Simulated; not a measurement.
# Atoms in Tc

Tc, hexagonal, space group P6₃/mmc (No. 194); a = 2.763 Å and c = 4.423 Å. Cell and atoms were relaxed with RPBE.

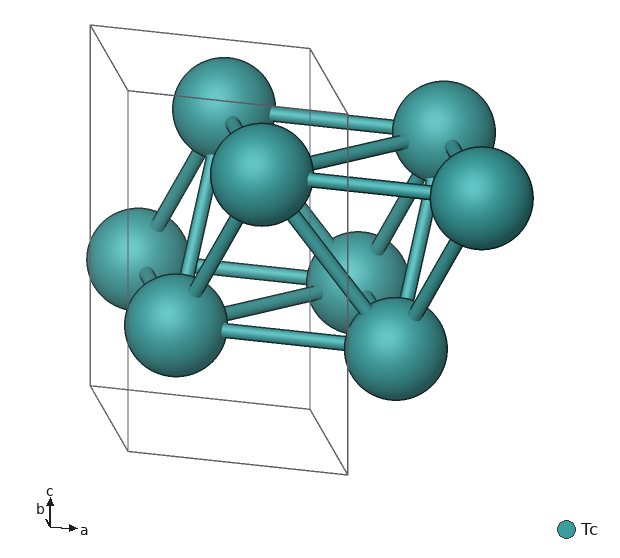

Thin lines mark the conventional cell.

Each Tc has twelve Tc neighbours, 2.73–2.76 Å away, at the corners of an anticuboctahedron.

The conventional cell holds 2 formula units in 29.3 Å³, which makes a density of 11.12 g/cm³.

Measured cost: 6.9 s on 4 threads of Intel Xeon 6975P-C (Granite Rapids), shared host (cell relaxation, RPBE, Tc, 2 atoms, k-mesh 21×21×12, cutoff 500 eV).
